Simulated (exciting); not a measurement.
# The Na K absorption edge of NaCl from the Bethe–Salpeter equation

NaCl (space group Pm3̄m, No. 221), a = 2.860 Å. The absorbing Na atom has eight Cl at 2.48 Å and six Na at 2.86 Å as nearest neighbours. The all-electron program exciting solved the Bethe–Salpeter equation for the Na K edge on LDA bands, with 12 empty bands on 6 × 6 × 6 k-points and a Lorentzian half width of 0.45 eV. The curves differ in how much of the interaction between the excited electron and the core hole they keep.

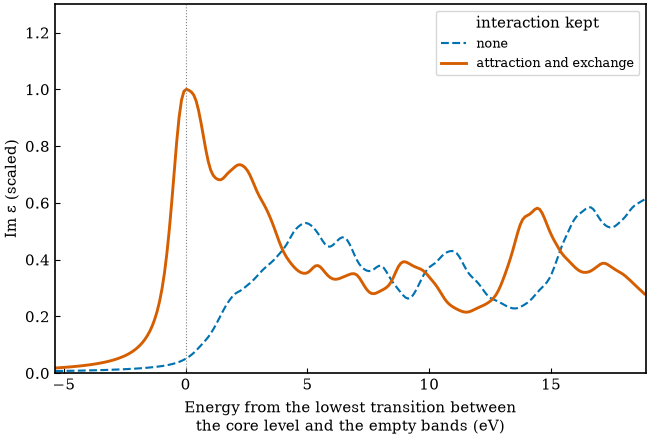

In the range drawn the curve without any interaction is highest at the end of the range, the one with the full interaction at 0.0 eV. Of the absorption drawn, the part below 3 eV rises from 10 to 36 %: the attraction between the electron and the hole moves weight down. The first bright line lies 0.6 eV below the plot's zero: there the electron is bound to the core hole, though the broadening merges the line with its neighbours. On 216 k-points such energies aren't converged. NaCl normally takes another structure (Fm3̄m).

Values given without a source come from calculations.

Wall times in the study that this comes from, which may hold more runs than are used here (exciting, LDA, LAPW, NaCl, 2 atoms), on shared hosts:

| run | k-mesh | empty bands | hardware | runs | wall time |
| --- | --- | --- | --- | --- | --- |
| SCF | 5×5×5 | – | 2 MPI ranks of Arm Neoverse V1 | 2 | 9 s each |
| core-level BSE | 6×6×6 | 12 | 2 MPI ranks of Arm Neoverse V1 | 1 | 19 min |
| independent-particle core spectrum, from stored matrix elements | 6×6×6 | 12 | 2 threads of Arm Neoverse V1 | 1 | 1.5 s |

Each time is that of one step. Some steps read the files of earlier runs, which need not all be listed here.
